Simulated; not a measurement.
# SiC: gap against strain, [110]

Moissanite 3C (SiC) in the cubic space group F4̄3m, with a = 4.357 Å. The crystal was stretched or squeezed along [110] and left free in the directions perpendicular to that; bands by the unnamed code with r²SCAN. The gap is that between the band edges, searched over the whole zone.

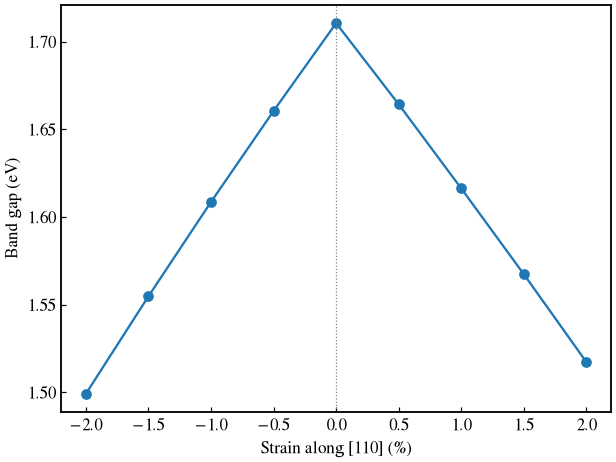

Strain of either sign narrows the gap from its 1.71 eV at rest: compression by 100 meV per percent, stretching by 93 meV per percent, taken from the steps next to rest. The kink at zero comes from the cubic symmetry: levels that coincide at rest part under strain, and one of them always moves into the gap. r²SCAN as a rule gives gaps that are too small; their change with strain is more reliable.

Unless a measurement is named, the values are calculated.

Wall times in the study that this comes from, which may hold more runs than are used here (unnamed code, r2SCAN, SiC, 2 atoms, k-mesh 8×8×8, cutoff 500 eV), all on 4 threads of Intel Xeon at 2.70GHz, shared host:

| run | dense mesh | runs | wall time |
| --- | --- | --- | --- |
| SCF | – | 2 | 1.1 to 1.2 s each |
| cell relaxation | – | 2 | 1.7 to 3.6 s each |
| SCF, dense-mesh levels and bands, from a saved state | 16×16×16 | 1 | 2.8 s |
| SCF and states at listed k-points, from a saved state | – | 15 | 1.4 to 3.9 s each |
| relaxation of atoms | – | 17 | 5.8 to 8 s each |
| SCF, dense-mesh levels and bands, from a saved state | 8×8×8 | 8 | 2.3 to 3.6 s each |

Each time is that of one step. Some steps read the files of earlier runs, which need not all be listed here.
